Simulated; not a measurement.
**Geometry relaxation, with input and output: C24S (part 1 of 5)**

System: C24S (slab, 25 atoms in the cell).
Method: DFT PBE+D3(BJ), scalar-relativistic, plane waves, PAW, spin-polarised.

The structure derives from an entry of the Crystallography Open Database. The input holds or restrains some coordinates. Forces given for the steps count only the free coordinates. It belongs to a series of runs on one base structure; here: S put near a bridge C-C site.

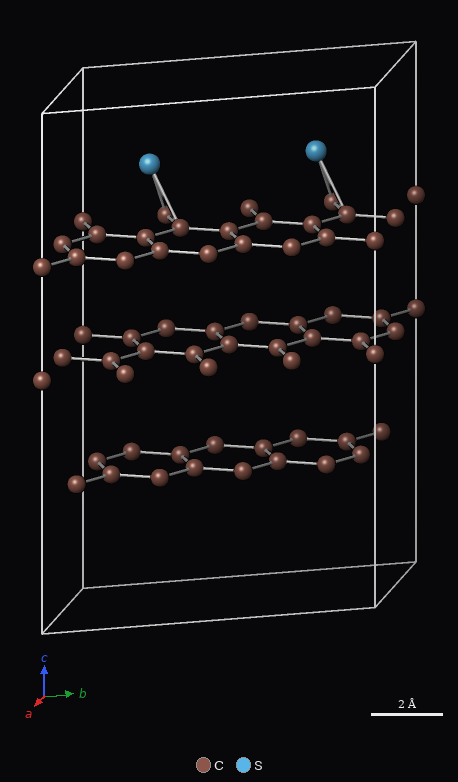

Figure 1. The starting structure (ball-and-stick view of the 1 × 2 repeat of the cell, with the vacuum cut short, seen slightly off an axis). An atom can appear more than once, as a periodic image.

**Input**
```yaml
crystal:
  lattice:
    - [4.9300990166, 0.0, 0.0]
    - [-2.4650495083, 4.2695909915, 0.0]
    - [0.0, 0.0, 25.6987123416]
  atoms:
    - { symbol: C, position: [0.8333333333, 0.6666666667, 0.3307558716] }
    - { symbol: C, position: [0.8333333333, 0.1666666667, 0.3307558716] }
    - { symbol: C, position: [0.3333333333, 0.6666666667, 0.3307558716] }
    - { symbol: C, position: [0.3333333333, 0.1666666667, 0.3307558716] }
    - { symbol: C, position: [0.6666666667, 0.3333333333, 0.3308185209] }
    - { symbol: C, position: [0.6666666667, 0.8333333333, 0.3308185209] }
    - { symbol: C, position: [0.1666666667, 0.3333333333, 0.3308185209] }
    - { symbol: C, position: [0.1666666667, 0.8333333333, 0.3308185209] }
    - { symbol: C, position: [0.1666666667, 0.8333333333, 0.4610562199] }
    - { symbol: C, position: [0.1666666667, 0.3333333333, 0.4610562199] }
    - { symbol: C, position: [0.6666666667, 0.8333333333, 0.4610562199] }
    - { symbol: C, position: [0.6666666667, 0.3333333333, 0.4610562199] }
    - { symbol: C, position: [0.0, 0.5, 0.4611188691] }
    - { symbol: C, position: [0.0, 0.0, 0.4611188691] }
    - { symbol: C, position: [0.5, 0.5, 0.4611188691] }
    - { symbol: C, position: [0.5, 0.0, 0.4611188691] }
    - { symbol: C, position: [0.5, 0.0, 0.5913565682] }
    - { symbol: C, position: [0.5, 0.5, 0.5913565682] }
    - { symbol: C, position: [0.0, 0.0, 0.5913565682] }
    - { symbol: C, position: [0.0, 0.5, 0.5913565682] }
    - { symbol: C, position: [0.3333333333, 0.6666666667, 0.5914192174] }
    - { symbol: C, position: [0.3333333333, 0.1666666667, 0.5914192174] }
    - { symbol: C, position: [0.8333333333, 0.6666666667, 0.5914192174] }
    - { symbol: C, position: [0.8333333333, 0.1666666667, 0.5914192174] }
    - { symbol: S, position: [0.0996022276, 0.4248641732, 0.6560138935], spin: 2.0 }
basis:
  ecutwfc: 420
kpoints:
  mp_grid: { grid: [6, 6, 1] }
hamiltonian:
  xc: pbe
  dispersion: d3bj
scf:
  occupations: { method: gaussian, width: 0.05 }
output:
  forces: true
  eigenvalues: true
  populations: true
  write_density: true
  write_potential: true
  elf: true
  volumetric_format: npy
magnetization:
  spin_polarized: true
relax:
  adjacent_minimum: "off"
  f_tol: 0.02
  max_steps: 70
  constraints: [{ sites: [0, 1, 2, 3, 4, 5, 6, 7] }]
efield:
  axis: 3
  dipole_correction: true
  ramp_width: 0.04
```

Machine: 4 threads of Intel Xeon (Granite Rapids), 32 GiB of memory available, shared host.

Launched with:
```bash
dft run input.yaml --threads 4 --pin off --max-ram 10240MiB --backend cpu --events-out ev --progress --plain --runs-dir out
```

**What the program printed**
```
Engine: dft, x86_64-unknown-linux-gnu
Pseudopotentials: kind: paw
Pseudopotential: C, paw, valence charge 4, recommended cutoff 420 eV (normal), C.paw
Pseudopotential: S, paw, valence charge 6, recommended cutoff 420 eV (normal), S.paw
Functional definition: PBE
  parameter kappa = 0.804
  parameter beta = 0.06672455060314922
  exchange = pbe_x(kappa = kappa, mu = beta*pi^2/3)
  correlation = pbe_c(beta = beta)
Crystal: 25 atoms, lattice volume = 540.945 Å³
Basis set: ecut = 420 eV, 10543 PW (Γ), exchange–correlation on 72×72×360 points (8 copies of the dense FFT grid, shifted against one another)
Bands: 77, of which v1, the nominal top of the filled ones, is band 51 counted from 1 (50 counted from 0)
Symmetry: 1 space group operations
k-points: 20 of 36 (time reversal used)
Non-local potential: C, projectors of the file, l = 0: 2, l = 1: 2, l = 2: 1
Non-local potential: S, projectors of the file, l = 0: 2, l = 1: 2, l = 2: 2
PAW form: soft (Blöchl's): semilocal exchange-correlation on the pseudo side does not see the compensation charge
PAW one-centre angular grid: C, 110 points (default); XC on 64 Gauss nodes
PAW one-centre angular grid: S, 110 points (default); XC on 64 Gauss nodes
Starting moments: Σ|m| = 2 μB on 1 of 25 sites
Initial wavefunctions: pseudopotential atomic-orbital guess
Functional: x = pbe(κ = 0.804, μ = 0.2195149727645171), c = pbe(β = 0.06672455060314922)
SCF iter   1: F=—  HF=-6936.436305 eV  |F-HF|=—  |Δ(HF+E_count)|=         —  Δρ=4.40e-2 (↑4.40e-2 ↓4.12e-2)  dr2=5.18e1  dr2_m=2.92e-1  M=0.841 μB ∫|m|=1.126 μB  β_m=0.30  ethr=3.10e-3  p=0.000 e·Å  D=1.49e-7 V/Å  ΔV_dip=-0.00 eV  dr2_dipole=5.23e0  V_vac-E_F(+/−)=7.09/7.09 eV  ⟨swp⟩=9.0  Hψ=17317  notcnv=0  defer=367
efield: sawtooth ramp at fractional position 0.9734 (placed from the atoms, in the widest stretch of the axis that holds none; the zero of the levels goes with the place), width 0.0400; the density the first Hamiltonian is built on has a dipole p = 0.000 e·Å; the dipole correction subtracts the counter field D = 1.49e-7 V/Å, which shifts the + side's vacuum level by -0.00 eV against the − side's; the planar-averaged density in the ramp window peaks in size at 2.5e-7 e/Å³
preconditioner: auto → Resta (q_TF=auto, 2.066 Å⁻¹)  ε∞=2.0  [insulator: Δε(μ)=0.056 eV  Ē_g=15.955 eV  σ=0.050 eV  W_gap=0.51  n_scr=82 (ndim 8)  ℏωp=16.1 eV  f_vac=0.553  D(μ)=7.00/eV (n_scr^D=30)  ε∞_Penn≈2.0  vacuum switching on, ρ_ref=1.8e-2 e/Å³]
spin=Collinear: Resta preconditioning applied to the charge; magnetization (m = ρ↑ − ρ↓) channel mixes plain (no charge-response kernel on spin).
SCF iter   2: F=—  HF=-6933.985460 eV  |F-HF|=—  |Δ(HF+E_count)|=    2.45e0  Δρ=3.65e-2 (↑3.08e-2 ↓3.65e-2)  dr2=1.97e2  dr2_m=3.47e-1  M=0.619 μB ∫|m|=0.684 μB  β_m=0.30  ethr=3.10e-3  p=0.907 e·Å  D=3.03e-1 V/Å  ΔV_dip=-7.80 eV  dr2_dipole=9.96e1  V_vac-E_F(+/−)=1.91/9.71 eV  ⟨swp⟩=6.7  Hψ=7330  notcnv=0  defer=793  κ⁻¹=1.0e0(r=1)
preconditioner: auto → LDOS  [metal: Δε(μ)=0.014 eV  Ē_g=15.304 eV  σ=0.050 eV  W_gap=0.16  n_scr=82 (ndim 8)  ℏωp=16.1 eV  f_vac=0.557  D(μ)=8.12/eV (n_scr^D=54)]
spin=Collinear: LDOS preconditioning applied to the charge; magnetization (m = ρ↑ − ρ↓) channel mixes plain (no charge-response kernel on spin).
SCF iter   3: F=—  HF=-6927.589730 eV  |F-HF|=—  |Δ(HF+E_count)|=    6.40e0  Δρ=2.60e-2 (↑2.60e-2 ↓2.58e-2)  dr2=1.35e1  dr2_m=1.86e-1  M=0.115 μB ∫|m|=0.424 μB  β_m=0.30  ethr=3.10e-3  p=0.130 e·Å  D=4.34e-2 V/Å  ΔV_dip=-1.12 eV  dr2_dipole=4.45e-3  V_vac-E_F(+/−)=6.14/7.26 eV  ⟨swp⟩=3.9  Hψ=5460  notcnv=0  defer=740  κ⁻¹=4.5e-3(r=2)
SCF iter   4: F=—  HF=-6923.337267 eV  |F-HF|=—  |Δ(HF+E_count)|=    4.25e0  Δρ=9.03e-3 (↑7.61e-3 ↓9.03e-3)  dr2=1.66e0  dr2_m=1.17e-1  M=0.070 μB ∫|m|=0.292 μB  β_m=0.30  ethr=3.10e-3  p=0.158 e·Å  D=5.29e-2 V/Å  ΔV_dip=-1.36 eV  dr2_dipole=3.19e-1  V_vac-E_F(+/−)=5.14/6.50 eV  ⟨swp⟩=3.2  Hψ=6037  notcnv=0  defer=777  κ⁻¹=1.0e-3(r=3)
SCF iter   5: F=—  HF=-6923.248208 eV  |F-HF|=—  |Δ(HF+E_count)|=   8.91e-2  Δρ=5.89e-3 (↑4.99e-3 ↓5.89e-3)  dr2=8.19e-1  dr2_m=6.87e-2  M=0.034 μB ∫|m|=0.250 μB  β_m=0.30  ethr=1.62e-3  p=0.109 e·Å  D=3.63e-2 V/Å  ΔV_dip=-0.93 eV  dr2_dipole=2.18e-1  V_vac-E_F(+/−)=4.85/5.78 eV  ⟨swp⟩=2.5  Hψ=4876  notcnv=0  defer=793  κ⁻¹=8.7e-5(r=4)
SCF iter   6: F=—  HF=-6923.220637 eV  |F-HF|=—  |Δ(HF+E_count)|=   2.76e-2  Δρ=3.61e-3 (↑3.61e-3 ↓2.99e-3)  dr2=2.73e-1  dr2_m=3.55e-2  M=0.054 μB ∫|m|=0.219 μB  β_m=0.30  ethr=8.02e-4  p=0.008 e·Å  D=2.71e-3 V/Å  ΔV_dip=-0.07 eV  dr2_dipole=3.66e-2  V_vac-E_F(+/−)=4.75/4.82 eV  ⟨swp⟩=2.8  Hψ=3365  notcnv=0  defer=792  κ⁻¹=1.3e-5(r=5)
SCF iter   7: F=—  HF=-6923.218948 eV  |F-HF|=—  |Δ(HF+E_count)|=   1.69e-3  Δρ=2.87e-3 (↑2.87e-3 ↓1.78e-3)  dr2=1.23e-1  dr2_m=1.85e-2  M=0.106 μB ∫|m|=0.221 μB  β_m=0.43  ethr=2.67e-4  p=-0.064 e·Å  D=-2.13e-2 V/Å  ΔV_dip=0.55 eV  dr2_dipole=4.84e-2  V_vac-E_F(+/−)=4.75/4.21 eV  ⟨swp⟩=2.4  Hψ=4224  notcnv=0  defer=805
Mixer restart at iter 7: flushing history
spin-set hold released at iteration 7 (site moments contracting): the magnetisation degrees of freedom join the quasi-Newton model from the next iteration; the mixer history was flushed
SCF iter   8: F=—  HF=-6923.227782 eV  |F-HF|=—  |Δ(HF+E_count)|=   8.83e-3  Δρ=1.85e-3 (↑1.85e-3 ↓1.27e-3)  dr2=5.97e-2  dr2_m=8.68e-3  M=0.068 μB ∫|m|=0.174 μB  β_m=0.31  ethr=1.20e-4  p=-0.032 e·Å  D=-1.08e-2 V/Å  ΔV_dip=0.28 eV  dr2_dipole=7.22e-3  V_vac-E_F(+/−)=4.67/4.39 eV  ⟨swp⟩=1.8  Hψ=2404  notcnv=0  defer=805
density mixer auto → msr1: a metal under ldos (density of states about μ 0.30 of a free-electron gas's, 82 screened modes)
SCF iter   9: F=—  HF=-6923.228883 eV  |F-HF|=—  |Δ(HF+E_count)|=   1.10e-3  Δρ=1.37e-3 (↑1.37e-3 ↓9.58e-4)  dr2=9.68e-3  dr2_m=5.38e-3  M=0.077 μB ∫|m|=0.167 μB  β_m=0.41  ethr=5.85e-5  p=-0.040 e·Å  D=-1.35e-2 V/Å  ΔV_dip=0.35 eV  dr2_dipole=1.40e-5  V_vac-E_F(+/−)=4.67/4.32 eV  ⟨swp⟩=1.1  Hψ=2654  notcnv=0  defer=804
SCF iter  10: F=—  HF=-6923.236159 eV  |F-HF|=—  |Δ(HF+E_count)|=   7.28e-3  Δρ=5.63e-4 (↑5.63e-4 ↓5.20e-4)  dr2=7.82e-3  dr2_m=1.16e-3  M=0.053 μB ∫|m|=0.122 μB  β_m=0.57  ethr=9.49e-6  p=-0.040 e·Å  D=-1.35e-2 V/Å  ΔV_dip=0.35 eV  dr2_dipole=2.83e-3  V_vac-E_F(+/−)=4.64/4.30 eV  ⟨swp⟩=2.0  Hψ=4028  notcnv=0  defer=803
SCF iter  11: F=—  HF=-6923.237702 eV  |F-HF|=—  |Δ(HF+E_count)|=   1.54e-3  Δρ=2.60e-4 (↑2.24e-4 ↓2.60e-4)  dr2=1.44e-3  dr2_m=2.03e-4  M=0.043 μB ∫|m|=0.098 μB  β_m=0.78  ethr=7.67e-6  p=-0.044 e·Å  D=-1.48e-2 V/Å  ΔV_dip=0.38 eV  dr2_dipole=2.93e-5  V_vac-E_F(+/−)=4.65/4.26 eV  ⟨swp⟩=1.5  Hψ=2462  notcnv=0  defer=803
SCF iter  12: F=—  HF=-6923.238052 eV  |F-HF|=—  |Δ(HF+E_count)|=   3.51e-4  Δρ=1.72e-4 (↑1.35e-4 ↓1.72e-4)  dr2=1.23e-3  dr2_m=5.06e-5  M=0.028 μB ∫|m|=0.070 μB  β_m=0.68  ethr=1.41e-6  p=-0.044 e·Å  D=-1.46e-2 V/Å  ΔV_dip=0.38 eV  dr2_dipole=4.16e-4  V_vac-E_F(+/−)=4.65/4.27 eV  ⟨swp⟩=2.1  Hψ=4384  notcnv=0  defer=801
SCF iter  13: F=—  HF=-6923.238093 eV  |F-HF|=—  |Δ(HF+E_count)|=   4.04e-5  Δρ=9.40e-5 (↑8.28e-5 ↓9.40e-5)  dr2=4.21e-4  dr2_m=2.57e-5  M=0.023 μB ∫|m|=0.056 μB  β_m=0.73  ethr=1.20e-6  p=-0.044 e·Å  D=-1.47e-2 V/Å  ΔV_dip=0.38 eV  dr2_dipole=1.56e-4  V_vac-E_F(+/−)=4.65/4.27 eV  ⟨swp⟩=2.3  Hψ=3646  notcnv=0  defer=801
SCF iter  14: F=—  HF=-6923.238130 eV  |F-HF|=—  |Δ(HF+E_count)|=   3.76e-5  Δρ=5.86e-5 (↑5.86e-5 ↓5.22e-5)  dr2=1.73e-5  dr2_m=1.40e-5  M=0.018 μB ∫|m|=0.045 μB  β_m=0.87  ethr=4.13e-7  p=-0.045 e·Å  D=-1.49e-2 V/Å  ΔV_dip=0.38 eV  dr2_dipole=5.02e-6  V_vac-E_F(+/−)=4.65/4.27 eV  ⟨swp⟩=1.9  Hψ=2831  notcnv=0  defer=801
SCF iter  15: F=—  HF=-6923.238173 eV  |F-HF|=—  |Δ(HF+E_count)|=   4.26e-5  Δρ=4.87e-5 (↑4.28e-5 ↓4.87e-5)  dr2=1.49e-5  dr2_m=7.22e-6  M=0.013 μB ∫|m|=0.032 μB  β_m=0.78  ethr=9.80e-9  p=-0.045 e·Å  D=-1.49e-2 V/Å  ΔV_dip=0.38 eV  dr2_dipole=3.21e-9  V_vac-E_F(+/−)=4.65/4.27 eV  ⟨swp⟩=40.1  Hψ=45940  notcnv=0
SCF iter  16: F=—  HF=-6923.238211 eV  |F-HF|=—  |Δ(HF+E_count)|=   3.78e-5  Δρ=2.09e-5 (↑2.09e-5 ↓1.90e-5)  dr2=2.76e-5  dr2_m=5.53e-7  M=0.002 μB ∫|m|=0.007 μB  β_m=0.73  ethr=1.46e-8  p=-0.045 e·Å  D=-1.50e-2 V/Å  ΔV_dip=0.39 eV  dr2_dipole=1.39e-6  V_vac-E_F(+/−)=4.65/4.27 eV  ⟨swp⟩=3.0  Hψ=5920  notcnv=0
SCF iter  17: F=—  HF=-6923.238209 eV  |F-HF|=—  |Δ(HF+E_count)|=   1.36e-6  Δρ=9.93e-6 (↑9.93e-6 ↓6.86e-6)  dr2=5.24e-7  dr2_m=2.73e-7  M=0.000 μB ∫|m|=0.002 μB  β_m=0.79  ethr=9.80e-9  p=-0.045 e·Å  D=-1.49e-2 V/Å  ΔV_dip=0.38 eV  dr2_dipole=1.00e-8  V_vac-E_F(+/−)=4.66/4.27 eV  ⟨swp⟩=16.3  Hψ=27456  notcnv=0
SCF iter  18: F=—  HF=-6923.238210 eV  |F-HF|=—  |Δ(HF+E_count)|=   7.66e-7  Δρ=4.42e-6 (↑4.08e-6 ↓4.42e-6)  dr2=1.31e-7  dr2_m=6.71e-8  M=-0.000 μB ∫|m|=0.001 μB  β_m=0.80  ethr=5.14e-10  p=-0.045 e·Å  D=-1.49e-2 V/Å  ΔV_dip=0.38 eV  dr2_dipole=7.82e-12  V_vac-E_F(+/−)=4.66/4.27 eV  ⟨swp⟩=15.7  Hψ=25020  notcnv=0
SCF iter  19: F=—  HF=-6923.238210 eV  |F-HF|=—  |Δ(HF+E_count)|=   2.08e-7  Δρ=2.05e-6 (↑2.05e-6 ↓1.80e-6)  dr2=5.98e-8  dr2_m=1.43e-8  M=-0.000 μB ∫|m|=0.001 μB  β_m=0.85  ethr=1.28e-10  p=-0.045 e·Å  D=-1.49e-2 V/Å  ΔV_dip=0.38 eV  dr2_dipole=1.27e-8  V_vac-E_F(+/−)=4.65/4.27 eV  ⟨swp⟩=15.1  Hψ=23405  notcnv=0
SCF iter  20: F=-6923.238210 eV  HF=-6923.238210 eV  |F-HF|=1.60e-8  |Δ(HF+E_count)|=   7.73e-8  Δρ=8.48e-7 (↑8.48e-7 ↓7.55e-7)  dr2=6.42e-9  dr2_m=2.45e-9  M=-0.000 μB ∫|m|=0.000 μB  ethr=5.86e-11  p=-0.045 e·Å  D=-1.49e-2 V/Å  ΔV_dip=0.38 eV  dr2_dipole=8.80e-11  V_vac-E_F(+/−)=4.65/4.27 eV  ⟨swp⟩=14.7  Hψ=22606  notcnv=0
WARN: the starting moments were not kept: the SCF closed with an absolute magnetisation of 4.0e-4 μB, where they sum to 2 μB in size (1 site). That is at most 0.1 of that sum. Measured as dr2_m measures the in/out step, that magnetisation stands 7.0e-9 eV from none, at or under the dr2_threshold of 1.0e-5 eV: it is no larger than a step whose dr2_m would equal this threshold. The system may hold no moment; this SCF shows only that its start led to no more than that. To try another start: raise the starting moments (crystal.atoms[].spin, magnetization.per_species, magnetization.initial_magnetization, or on a non-collinear deck that types none of these the spinor_matrix: blocks that start its atoms; where the total moment is fixed, keep their sum and leave initial_magnetization as it is; typed ones take the place of any that the run laid by itself, positive ones on a crystal's lanthanoids without a Hubbard term where scf.initial_density.shell_occupations: [] is typed) or, if the notice of its spin-set hold's release reads "site moments contracting" or "site moments show no strong build", lengthen the hold (scf.mixing.spin_hold: { on: { confirm: 4 } }). Each may lead to a state that holds a moment. A second SCF, from the converged charge density, with the starting moments and any scf.initial_density.shell_occupations laid on it anew, would have followed, and was not run: the deck does not ask for one (magnetization.retry_lost_moments is false, the default). To let it run, set magnetization.retry_lost_moments: true and run the deck again, where that key's refused combinations let it; where memory then withholds it, that run's warning says so.
SCF 1 converged in 20 iterations: F = -6923.238210 eV  dr2 = 6.42e-9
  greatest PAW one-centre occupation: 0.882 electrons in one spin orbital (limit 2), on the S atom at site 24 (counted from 0), in its partial waves of l = 0
relax step   1: F+E_penalty+E_count = -6923.23821030 eV  Δ(F+E_penalty+E_count) = +0.000e0 eV  max|allowed force component| = 5.553e0 eV/Å  Δτ_max = 0.0000 Å  (20 SCF iters, dr2 threshold 1.00e-5 eV, accepted)
Initial density: handed on by an earlier stage of this run
Starting moments: Σ|m| = 2 μB on 1 of 25 sites; this step starts from the density that it was given
Initial wavefunctions: those handed on with the density
iter 1 solved again at ethr=2.81e-4 eV; its pass at ethr=3.10e-3 eV (dr2=2.87e-1 eV) is discarded
```

Time and hardware: the PBE+D3(BJ) relaxation behind this (25 atoms in its input) took 8.5 min of wall time on 4 threads of Intel Xeon 6975P-C (Granite Rapids). The machine was shared, so the time is rough. The program was a development build.
